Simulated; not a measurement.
# Si_Cd in CdS (F-43m), charge −1, part 2 of 2

Wanted: the geometry of Si_Cd at charge −1 in CdS (F-43m), and the states that it brings. We take a cell of 54 host atoms with 1 Cd taken out and 1 Si put in.

Plane-wave PAW DFT, r2SCAN and PBEsol; relaxation and single points of a defect supercell at fixed charge in a uniform background.

So far: The starting structure; Geometry, r2SCAN.

**2. Geometry, r2SCAN (continued)**

Level of this step: plane-wave PAW DFT, r2SCAN; relaxation of all atoms of a defect supercell at fixed charge in a uniform background; PAW set soft_1.

The steps of the relaxation:

```tsv
step	energy less that of the first step (eV)	largest force component (eV/Å)
1	0.0000	0.6635
2	-0.4929	0.2738
3	-0.5728	0.1792
4	-0.6182	0.1206
5	-0.6228	0.1010
6	-0.6329	0.0375
7	-0.6340	0.0237
8	-0.6344	0.0093
```

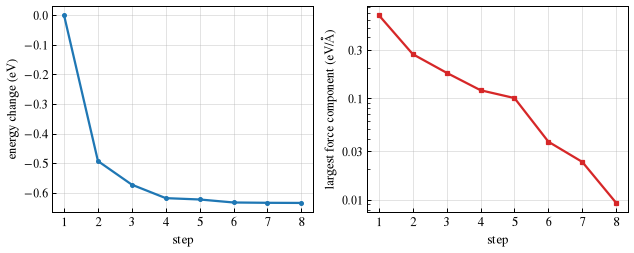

Energy and largest force along the relaxation.

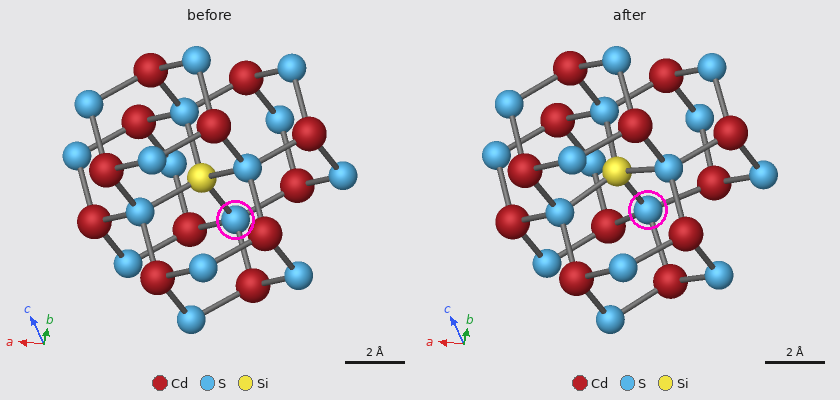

Before and after: the atoms that start within 5 Å of the centre. S22, which moves most, is ringed if it is among them.

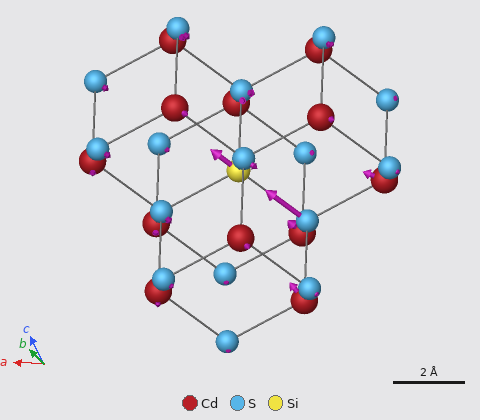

Displacements in the relaxation from the typed sites near the centre, exaggerated, the mean shift taken out; the longest in the cell stands for 0.52 Å.

The atoms that moved most (Å, from the sites as typed, ahead of the random displacement, the mean shift of all atoms taken out):

```tsv
atom	dx	dy	dz	length
S22	0.301	0.300	0.300	0.520
Si47	0.183	0.179	0.179	0.313
Cd41	0.097	0.042	0.096	0.143
Cd29	0.044	0.096	0.096	0.143
Cd45	0.096	0.096	0.041	0.142
S34	0.075	0.051	0.074	0.117
S20	0.075	0.074	0.049	0.117
S4	0.053	0.072	0.072	0.115
```

The largest force component ends at 0.0093 eV/Å, within the tolerance of 0.02 eV/Å. The energy fell by 0.63 eV, counted from the randomly displaced start.

Neighbours of Si47 at the end:

```tsv
atom	distance (Å)
S22	2.339
S40	2.465
S28	2.478
S24	2.480
Cd53	3.903
Cd43	3.903
Cd11	3.905
Cd35	4.220
Cd25	4.220
Cd5	4.221
Cd9	4.223
Cd51	4.228
Cd37	4.229
Cd29	4.277
Cd41	4.279
Cd45	4.280
```

**3. Single point**

The relaxed structure is kept and the sampling changed to a 2×2×2 shifted mesh. This run also reports how far each state near the gap is spread, and the spin density at the nuclei.

The sampling is now a 2×2×2 shifted mesh.

qm1_M1.point/input.yaml reads:

```yaml
crystal:
  checkpoint: "../qm1_M1.relax.run"
  host: checkpoint
total_charge: -1
basis:
  ecutwfc: 500
  xc_grid: 2
hamiltonian:
  xc: r2scan
  pseudopotentials: { kind: paw, paw: { folder: soft_1 } }
kpoints:
  mp_grid: { grid: [2, 2, 2], shift: [0.5, 0.5, 0.5] }
magnetization:
  spin_polarized: true
  initial_magnetization: 1
  spin_locking: { lock_magnetization: hard }
scf:
  occupations: { method: fermi_dirac, width: 0.01 }
  max_iter: 60
output:
  forces: true
  eigenvalues: true
  charged_corrections:
    epsilon: 6.49
    static_epsilon: 10.34
    defect_position: [0.666667, 0.333333, 0.666667]
  eigenstates: { localisation: true }
  populations: true
  efg: {}
checkpoint:
  read: "../qm1_M1.relax.run"
  write: "../qm1_M1.point.run"
  compress: false
  write_wavefunctions: false
  write_every: 100000
```

Started as:

```console
dft run input.yaml --threads 4 --pin off --max-ram 15073MiB --backend cpu --events-out ev --progress --plain --runs-dir out
```

Numbers of over 12 decimals in the logs are rounded to 6 here.

Log:

```text
[...]
crystal.checkpoint: the structure is that of <dir>, a `relax` run, at its step 8: its result, under r2scan at a charge of -1 e; 54 atoms read, 0 with a starting moment; crystal.structure_sha256 for this input is
Cd: output.efg is read without spin–orbit coupling, which moves field gradients at and beside such atoms by some per cent and up to a factor of two; PAW files take it under magnetization.noncollinear and magnetization.spin_orbit
[...]
Crystal: 54 atoms, lattice volume = 1371.338 Å³
Basis set: ecut = 500 eV, 34717 PW (Γ), exchange–correlation on 192×192×192 points (8 copies of the dense FFT grid, shifted against one another)
Bands: 413, of which v1, the nominal top of the filled ones, is band 344 counted from 1 (343 counted from 0)
Symmetry: 1 space group operations
[...]
k-points: 4 of 8 (time reversal used)
[...]
Stability of the state it starts from, as read at its close in the collinear treatment: not read, because the mixer in use, unlike msr1, does not test its closes by its own steps (another_mixer); its run was given moments
Starting moments: Σ|m| = 1 μB on 54 of 54 sites; this step starts from the density that it was given
[...]
SCF iter  12: F=-240102.210678 eV  HF=-240102.210678 eV  |F-HF|=7.86e-10  |Δ(HF+E_count)|=   1.79e-8  Δρ=5.15e-7 (↑5.15e-7 ↓4.68e-7)  dr2=1.26e-8  dr2_τ=1.56e-10  dr2_m=2.92e-10  M=1.000 μB ∫|m|=1.076 μB  ethr=5.52e-12  ⟨swp⟩=3.5  Hψ=8136  notcnv=0
SCF 1 converged in 12 iterations: F = -240102.210678 eV  dr2 = 1.26e-8
[...]
this state was not tested for a lower state beside it, because the mixer in use, unlike msr1, does not test its closes by its own steps (another_mixer; see scf.mixing.algorithm and scf.lower_state_search)
SCF converged after 12 iterations
Magnetization: 1.0000 μB (344.0000 up, 343.0000 down)
Absolute magnetization: 1.0855 μB (∫|ρ↑−ρ↓|, with the PAW one-centre terms)
[...]
Per-site moments (μB) at R_I (Å): [(0.0055449, 1.048069), (0.00735113, 1.046390), (0.00584187, 1.045390), [... 51 left out ...]
Free energy (F): -240102.210678 eV
[...]
Internal energy: -240102.210678 eV  (E = F + TS)
E sigma→0 (E₀):  -240102.210678 eV
Entropy (-TS):   -0.000000 eV (-0.000 meV/atom)
Fermi energy:    8.668985 (↑ 9.031356, ↓ 8.262231) eV
[...]
--- Forces (eV/Å), atoms counted from 1 ---
  atom   1  Cd     0.01490141     0.01017917     0.01504503
  atom   2  S      0.00428084    -0.02221082     0.00446012
  [... 8 atoms left out ...]
  atom  11  Cd    -0.03571005    -0.02482187    -0.02350703
  [... 10 atoms left out ...]
  atom  22  S     -0.24991438    -0.24457206    -0.24546972
  [... 1 atom left out ...]
  atom  24  S      0.16968557     0.17241069    -0.26852924
  [... 3 atoms left out ...]
  atom  28  S      0.17319986    -0.26723437     0.17243924
  atom  29  Cd    -0.03730281     0.05585405     0.05538027
  [... 10 atoms left out ...]
  atom  40  S     -0.27336485     0.17254918     0.17364482
  atom  41  Cd     0.05743785    -0.03648055     0.05708895
  [... 1 atom left out ...]
  atom  43  Cd    -0.02262379    -0.02252423    -0.03524358
  [... 1 atom left out ...]
  atom  45  Cd     0.05653225     0.05829179    -0.03595271
  [... 1 atom left out ...]
  atom  47  Si     0.13625161     0.12577845     0.12429521
  [... 7 atoms left out ...]
  max |Σ_I F_I| component: 2.73e-3 eV/Å
--- PAW observables at the nuclei: V_zz in 10²¹ V/m², potentials from the cell's mean, atoms counted from 1 ---
  [... 20 lines on atoms farther from the defect left out ...]
  atom  11  Cd V_zz =    +0.966516   η = 0.0909   by run symmetry: allowed
            electrostatic potential = -7703.924262 V   contact ρ = 1092710.523257 e/Å³   contact ρ_s (e/Å³): all electrons +1.862089, valence +1.847675
  [... 20 lines on atoms farther from the defect left out ...]
  atom  22  S  V_zz =    +7.229809   η = 0.0018   by run symmetry: allowed
[...]
atom  24  S  V_zz =    +1.032416   η = 0.0447   by run symmetry: allowed
[...]
atom  28  S  V_zz =    +1.088483   η = 0.0384   by run symmetry: allowed
[...]
atom  29  Cd V_zz =    +4.137249   η = 0.7649   by run symmetry: allowed
[...]
atom  40  S  V_zz =    +1.387568   η = 0.0100   by run symmetry: allowed
[...]
atom  41  Cd V_zz =    +4.092851   η = 0.7449   by run symmetry: allowed
[...]
atom  43  Cd V_zz =    +0.780043   η = 0.4966   by run symmetry: allowed
[...]
atom  45  Cd V_zz =    +4.088860   η = 0.7349   by run symmetry: allowed
[...]
atom  47  Si V_zz =    -1.430485   η = 0.0482   by run symmetry: allowed
[...]
--- Charged-cell corrections in eV (Makov–Payne, q = -1.000 e, ε = 6.490 of the electrons, 10.340 with the ions) ---
[...]
E_corr1          = +0.288404  (monopole, q²α_M/2εL)
  F Makov-Payne    = n/a  (the rows are of the electrons' constant alone; dft place-levels tells what screens the charge)
[...]
--- Band table (eV; the first three rows and the last of 8) ---
[...]
[... further k-points left out ...]
--- Löwdin populations: 54 sites ---
  site symbol       q [e]    m [muB]
     0     Cd     18.7297     0.0226
     1      S      7.1170     0.0082
  [... 8 atoms left out ...]
    10     Cd     18.7354     0.0175
  [... 10 atoms left out ...]
    21      S      6.7828     0.0134
  [... 1 atom left out ...]
    23      S      6.8760     0.0337
  [... 3 atoms left out ...]
    27      S      6.8748     0.0335
    28     Cd     18.7513     0.0235
  [... 10 atoms left out ...]
    39      S      6.8685     0.0326
    40     Cd     18.7509     0.0227
  [... 1 atom left out ...]
    42     Cd     18.7347     0.0168
  [... 1 atom left out ...]
    44     Cd     18.7509     0.0225
  [... 1 atom left out ...]
    46     Si      3.7082     0.0759
  [... 7 atoms left out ...]
  spilling = 0.007301 (of n_electrons = 687.000000)
```

Run time: 11 min. Hardware: 4 threads of Arm Neoverse V2, shared host; peak memory 13 GiB; 39 min of CPU time.

Under r2SCAN at a 2×2×2 shifted mesh the largest force component on this structure is 0.27 eV/Å, so it isn't at rest in these settings.

From eigenstates.tsv, first k-point; energies on the run's zero. The participation number counts the atoms that a state is spread over, of 54; bands count from 0.

```tsv
spin	band	energy (eV)	occupation	participation	largest share on	share
down	337	5.650	1.00	36.3	S48	0.05
down	338	5.770	1.00	36.6	S12	0.04
down	339	5.770	1.00	36.5	S32	0.04
down	340	6.097	1.00	35.8	S50	0.04
down	341	6.097	1.00	35.9	S18	0.04
down	342	7.645	1.00	13.7	Si47	0.18
down	343	8.446	0.00	35.4	Si47	0.09
down	344	9.308	0.00	34.4	Si47	0.07
down	345	9.523	0.00	39.0	Si47	0.05
down	346	9.571	0.00	25.9	Si47	0.12
down	347	9.575	0.00	26.0	Si47	0.12
up	338	5.755	1.00	36.5	S12	0.04
up	339	5.755	1.00	36.4	S32	0.05
up	340	6.082	1.00	35.8	S50	0.04
up	341	6.082	1.00	35.8	S18	0.04
up	342	7.546	1.00	11.7	Si47	0.20
up	343	8.368	1.00	38.7	Si47	0.08
up	344	9.271	0.00	32.9	Si47	0.07
up	345	9.484	0.00	38.7	Si47	0.05
up	346	9.549	0.00	26.7	Si47	0.11
up	347	9.551	0.00	26.8	Si47	0.11
up	348	9.751	0.00	38.3	Cd21	0.08
```

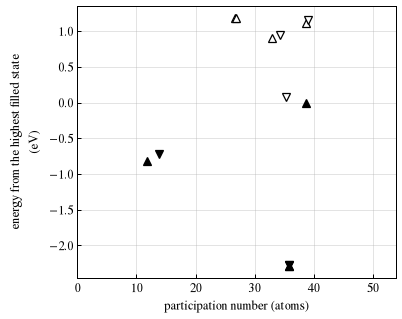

States next to the filling edge at the first k-point: energy against spread. Filled marks are occupied, open marks empty; triangles up and down are the spins.

Löwdin populations of the atoms near the centre, and their excess over far atoms of the same element, which can also hold differences between inequivalent host sites (the log counts sites from 0):

```tsv
atom	distance from the centre (Å)	electrons	excess
Si47	0.32	3.708	-
S22	2.02	6.783	-0.337
S40	2.53	6.869	-0.251
S24	2.56	6.876	-0.244
S28	2.56	6.875	-0.245
Cd41	4.01	18.751	0.020
Cd45	4.02	18.751	0.020
Cd29	4.02	18.751	0.020
```

The atoms' spheres hold 0.49 of the 1 μB, none over 0.04 μB.

Isotropic hyperfine couplings from the contact spin densities (Fermi contact term with core polarisation, no dipolar part), the largest:

```tsv
atom	isotope	distance from the centre (Å)	contact spin density (e/Å³)	A (MHz)
Cd19	111Cd	5.91	2.13	-300.4
Cd33	111Cd	5.92	2.13	-300.3
Cd3	111Cd	5.91	2.12	-299.1
Cd29	111Cd	4.02	2.09	-294.5
Cd23	111Cd	7.15	2.04	-287.1
Cd27	111Cd	7.15	2.03	-286.3
Cd39	111Cd	7.15	2.01	-283.3
Cd41	111Cd	4.01	2.01	-283.1
Cd31	111Cd	5.86	2.00	-282.1
Cd1	111Cd	5.85	2.00	-281.8
```

**4. Levels and charges at this geometry, PBEsol**

PBEsol on the same structure is run to see how far the result rests on the functional, though not on the errors that semilocal functionals share. This run also reports how far each state near the gap is spread, and the spin density at the nuclei.

qm1_M1.pbesol/input.yaml, as its differences from qm1_M1.point/input.yaml of step 3:

```diff
@@ -5,7 +5,7 @@
 basis:
-  ecutwfc: 500
+  ecutwfc: 420
   xc_grid: 2
 hamiltonian:
-  xc: r2scan
-  pseudopotentials: { kind: paw, paw: { folder: soft_1 } }
+  xc: pbesol
+  pseudopotentials: { kind: paw, paw: { folder: soft_1 }, xc_functional: pbe }
 kpoints:
@@ -30,4 +30,3 @@
 checkpoint:
-  read: "../qm1_M1.relax.run"
-  write: "../qm1_M1.point.run"
+  write: "../qm1_M1.pbesol.run"
   compress: false
```

Log:

```text
[...]
Crystal: 54 atoms, lattice volume = 1371.338 Å³
Basis set: ecut = 420 eV, 26813 PW (Γ), exchange–correlation on 180×180×180 points (8 copies of the dense FFT grid, shifted against one another)
Bands: 413, of which v1, the nominal top of the filled ones, is band 344 counted from 1 (343 counted from 0)
Symmetry: 1 space group operations
[...]
k-points: 4 of 8 (time reversal used)
[...]
Starting moments: Σ|m| = 1 μB on 54 of 54 sites
[...]
SCF iter  10: F=-237324.211846 eV  HF=-237324.211846 eV  |F-HF|=4.24e-8  |Δ(HF+E_count)|=   2.13e-7  Δρ=7.82e-7 (↑7.82e-7 ↓7.56e-7)  dr2=4.84e-8  dr2_m=8.66e-11  M=1.000 μB ∫|m|=1.017 μB  ethr=1.46e-11  ⟨swp⟩=14.5  Hψ=20185  notcnv=0
SCF 1 converged in 10 iterations: F = -237324.211846 eV  dr2 = 4.84e-8
[...]
SCF converged after 10 iterations
[...]
E_corr1          = +0.288404  (monopole, q²α_M/2εL)
[...]
--- Band table (eV; the first three rows and the last of 8) ---
[...]
[... further k-points left out ...]
--- Löwdin populations: 54 sites ---
  site symbol       q [e]    m [muB]
     0     Cd     18.7777     0.0221
     1      S      7.0529     0.0087
  [... 8 atoms left out ...]
    10     Cd     18.7845     0.0148
  [... 10 atoms left out ...]
    21      S      6.7285     0.0200
  [... 1 atom left out ...]
    23      S      6.8148     0.0360
  [... 3 atoms left out ...]
    27      S      6.8137     0.0358
    28     Cd     18.7990     0.0184
  [... 10 atoms left out ...]
    39      S      6.8079     0.0348
    40     Cd     18.7987     0.0178
  [... 1 atom left out ...]
    42     Cd     18.7839     0.0143
  [... 1 atom left out ...]
    44     Cd     18.7986     0.0177
  [... 1 atom left out ...]
    46     Si      3.7262     0.0758
  [... 7 atoms left out ...]
  spilling = 0.007960 (of n_electrons = 687.000000)
[key lines of the parts left out:]
Magnetization: 1.0000 μB (344.0000 up, 343.0000 down)
Free energy (F): -237324.211846 eV
Fermi energy:    8.346961 (↑ 8.697630, ↓ 8.009649) eV
```

It took 5.6 min on 4 threads; peak memory 10 GiB.

Under PBEsol at a 2×2×2 shifted mesh the largest force component on this structure is 0.30 eV/Å, so it isn't at rest in these settings.

The atoms' spheres hold 0.49 of the 1 μB, none over 0.04 μB.

Contact couplings A = (2/3) μ0 ge μB gN μN ρs / (2S h), for each element's most abundant magnetic isotope:

```tsv
atom	isotope	distance from the centre (Å)	contact spin density (e/Å³)	A (MHz)
Cd19	111Cd	5.91	1.97	-277.7
Cd33	111Cd	5.92	1.97	-277.5
Cd3	111Cd	5.91	1.96	-276.3
Cd31	111Cd	5.86	1.88	-265.5
Cd1	111Cd	5.85	1.88	-265.0
```

From the caveats of place-levels on the r2SCAN run of this state at a 2×2×2 shifted mesh, each cut to its opening words:

- charge −1 (1 μB): how wide its charge is, is not read beside other atoms or cores, and a band state would take no correction
- charge −1 (1 μB): a band-filling correction moves a carrier to the host's band edge, which changes its energy by -1.161 eV
- charge −1 (1 μB): its moments are held at its close (magnetization.spin_locking), by a field of 0.223 eV a Bohr magneton, and its energy and levels are of the state that this [...]
- charge −1 (1 μB): flagged: stability check not made

**5. Results**

```json
{
  "charge": "−1",
  "total moment": "1.00 μB, locked in the input",
  "energy gained in the first finished relaxation of this state as set up": "0.63 eV, from the randomly displaced start",
  "largest displacement from the ideal sites (r2SCAN)": "0.52 Å",
  "neighbours of Si47 (r2SCAN)": "S 2.34, S 2.47, S 2.48, S 2.48, Cd 3.90, Cd 3.90, Cd 3.90 Å",
  "move of Si47 off its site": "0.31 Å",
  "states at the filling edge (r2SCAN, 2×2×2 shifted mesh)": "highest filled above lowest empty",
  "states at the filling edge (PBEsol, 2×2×2 shifted mesh)": "highest filled above lowest empty"
}
```

At charge −1 the cell relaxes by 0.63 eV from its start (a figure that depends in part on that start) in its first finished relaxation; after the last one (r2SCAN) atoms stand up to 0.52 Å from the ideal sites. place-levels (r2SCAN) holds charge −1 at 1 μB, and puts (0/−1) at 2.25 eV (with band filling) above the valence top, with a gap of 1.54 eV. The energy fell by 0.634 eV from the randomly displaced start; against the sites as typed, S22 ends farthest off, by 0.52 Å, once the mean shift is taken out. Under r2SCAN at a 2×2×2 shifted mesh the largest force component on this structure is 0.27 eV/Å, so it isn't at rest in these settings. Against a neutral run at the same places, place-levels reads the difference in charge as wide (4.05 Å where it is widest against the cell, wide from 1.76 Å); the carrier so read can be that of either run. Under r2SCAN at a 2×2×2 shifted mesh, the highest filled level lies above the lowest empty one, over k-points or spin channels, under a smearing of 0.01 eV. Under r2SCAN at a 2×2×2 shifted mesh, the place-levels run that reads this state adds a band-filling term of -1.16 eV, which it does where it finds carriers beyond a band edge of the host. Under r2SCAN the spin or a carrier reads as spread out; as far as it is, those hyperfine couplings shrink as the cell grows and aren't those of a centre alone. Under PBEsol at a 2×2×2 shifted mesh, the highest filled level lies above the lowest empty one, over k-points or spin channels, under a smearing of 0.01 eV. What this leaves open (r2SCAN results): r2SCAN makes the gap too small and tends to spread out bound carriers; spin–orbit coupling, which can matter with heavy atoms, is left out; force components of up to 0.27 eV/Å remain in a run at the final settings.

[Logs are printed without paths, hosts, clocks, repeated set-up lines and the standing remarks that a program may print on its own settings, such as how far it seeks lower states.]

[Hosts, paths, dates, database ids (printed as entryN), source tags and the programs' standing remarks are cut or masked in the printed files.]

[A defect's name tells the site on which it was built; relaxed atoms can leave that site.]

[For some hosts the program warned that the k-mesh of the response run may be too coarse for force constants and the static dielectric constant; such warnings are not shown here.]
